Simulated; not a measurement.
# V_Br(1) in BaBr₂: formation energy and charge states

A Br vacancy (V_Br(1)) in BaBr₂ (Pnma), in a supercell of 48 atoms, by PBEsol. The number in brackets tells inequivalent sites apart, in the order of the run's input. Formation energies are given under Br-rich conditions. The solid line is the lowest formation energy, dotted lines continue each charge state, and the slope is the charge.

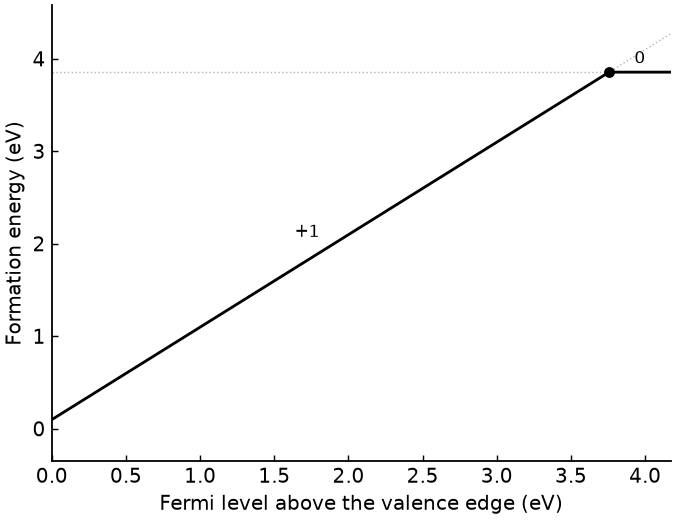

As the Fermi level rises through the gap, the lowest state goes +1 → 0. The transition level is ε(+1/0) = 3.76 eV above the valence edge.

| charge state | formation energy at the valence edge (eV) | at the conduction edge (eV) |
| --- | --- | --- |
| +1 | 0.10 | 4.27 |
| 0 | 3.86 | 3.86 |

Charge states from +1 to −1 were run. In charge state −1 carriers would sit in a band of the host, so it is left out. The gap of 4.17 eV is that of PBEsol, which is as a rule too small; with a hybrid functional levels can move by an eV or more too. The host's structure is taken as given; whether BaBr₂ has it at room conditions isn't tested. Compounds other than the host aren't considered in these limits.

Values given without a source come from calculations.

Wall times in the study that this comes from, which may hold more runs than are used here, all on 4 threads of Arm Neoverse V1, shared host:

| run | level | formula | atoms | charge | k-mesh | cutoff | wall time |
| --- | --- | --- | --- | --- | --- | --- | --- |
| cell relaxation | PBEsol | BaBr2 | 12 | 0 | 4×6×3 | 420 eV | 59 s |
| DFPT phonons | PBEsol | BaBr2 | 12 | 0 | 3×5×3 | 420 eV | 7.2 min |
| relaxation of atoms | PBEsol | Ba16Br31 | 47 | -1 | 1×1×1 | 420 eV | 58 s |
| relaxation of atoms | PBEsol, spin-polarised | Ba16Br31 | 47 | 0 | 1×1×1 | 420 eV | 82 s |
| relaxation of atoms | PBEsol | Ba16Br31 | 47 | +1 | 1×1×1 | 420 eV | 49 s |
| relaxation of atoms and bands | PBEsol | BaBr2 | 24 | 0 | 2×1×1 | 420 eV | 8.2 min |
| SCF, from a saved state | PBEsol | Ba16Br31 | 47 | -1 | 2×2×2 | 420 eV | 2.6 min |
| SCF and fields at the nuclei, from a saved state | PBEsol, spin-polarised | Ba16Br31 | 47 | 0 | 2×2×2 | 420 eV | 5.1 min |
| SCF, from a saved state | PBEsol | Ba16Br31 | 47 | +1 | 2×2×2 | 420 eV | 2.3 min |
| SCF and bands | PBEsol | BaBr2 | 24 | 0 | 4×2×2 | 420 eV | 12 min |
| place-levels (post-processing) | PBEsol | Ba16Br31 | 47 | 0 | – | – | 0.21 s |

Each time is that of one step. Some steps read the files of earlier runs, which need not all be listed here.
